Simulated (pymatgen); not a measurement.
# KMnAs: X-ray and neutron lines compared

KMnAs in the tetragonal space group P4/nmm, a = 4.372 Å and c = 7.975 Å (computed by DFT). The two patterns below are simulations from the same structure, for Co Kα radiation (1.7903 Å) and neutrons of 2.0775 Å (without magnetic scattering). The axis Q = 4π sin θ/λ doesn’t depend on the wavelength, so lines of the same planes stand at the same place.

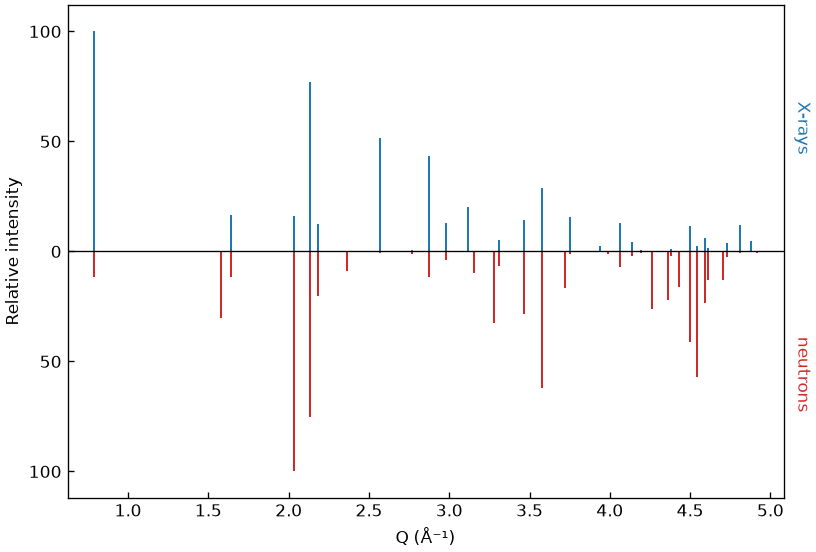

In the range that both cover, (001) (d = 7.975 Å) is the strongest line with X-rays and (110) (d = 3.091 Å) with neutrons. (110) goes from 16 % with X-rays to 100 % with neutrons. (001) goes from 100 % with X-rays to 12 % with neutrons. X-rays scatter from electrons, so As with 33 of them outweighs K with 19, and the atoms' scattering falls off towards high Q. Neutrons scatter from nuclei, without such a fall-off, and with scattering lengths that have nothing to do with the number of electrons: 6.6 fm for As, −3.7 fm for Mn and 3.7 fm for K. The negative sign of Mn means a phase opposite to that of the other nuclei. The X-ray pattern was computed with B factors of 0.4 to 0.5 Å², the neutron pattern with the atoms at rest. Both patterns are scaled to their strongest line in the range shown; lines under about 0.5 % are missing. Whether KMnAs takes this structure at room conditions isn't tested here.

Wall times of the underlying runs (pymatgen, KMnAs), all on 1 thread of Arm Neoverse V1, shared host:

| run | wall time |
| --- | --- |
| X-ray powder pattern | 1.4 s |
| neutron powder pattern | 1.4 s |
